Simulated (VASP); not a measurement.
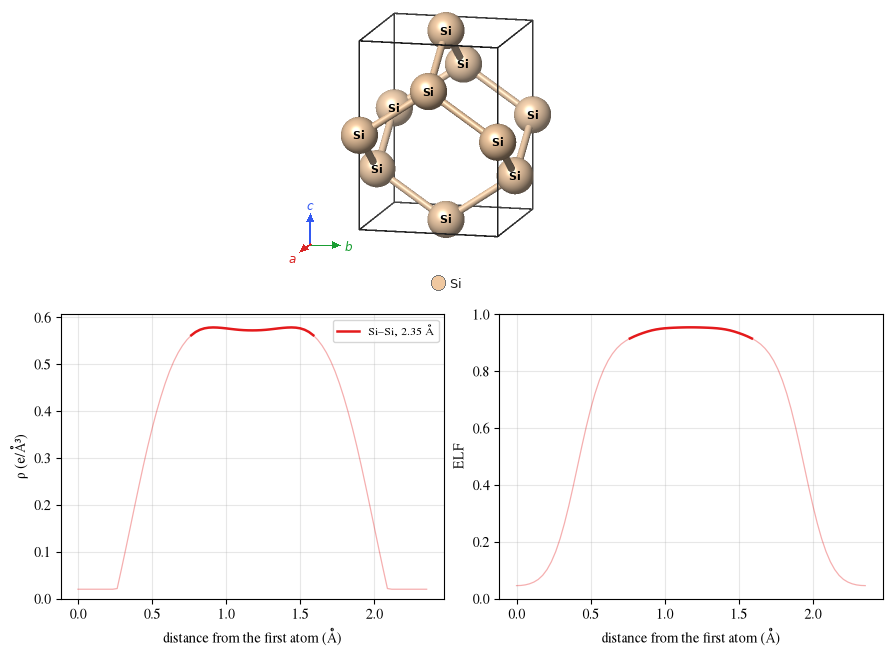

Si. Valence electron density and ELF along straight lines between neighbouring atoms. Thin, pale parts lie inside the atomic spheres. The structure is drawn too.

Space group I4₁/amd.

Computed with Kohn-Sham DFT of a periodic cell, PBE, VASP PAW PBE potentials, recommended in VASP 6.6.1.

The density is the valence pseudo-density of a PAW calculation; it isn't the true density close to the nuclei.

```
CELL_PARAMETERS angstrom
2.75714 -2.75714 0.00000
2.75714 2.75714 0.00000
0.00000 0.00000 5.26801
ATOMIC_POSITIONS crystal
Si 0.50000 0.50000 0.00000
Si 0.00000 0.00000 0.50000
Si 0.50000 0.00000 0.25000
Si 0.00000 0.50000 0.75000
```

**What kind of bonding do the profiles show?**

Si–Si (2.35 Å): ρ is about 0.57 e/Å³ halfway; the ELF peaks at about 0.95 between the atoms: a shared electron pair.

Timing: the PBE single point behind this (2 atoms in its input) took 50 s (wall time) on one MPI rank of Intel Xeon Platinum 8488C (Sapphire Rapids). Launch command: `mpirun -np 1 vasp_std > vasp.out`. The host was shared with other jobs, which can slow a run.
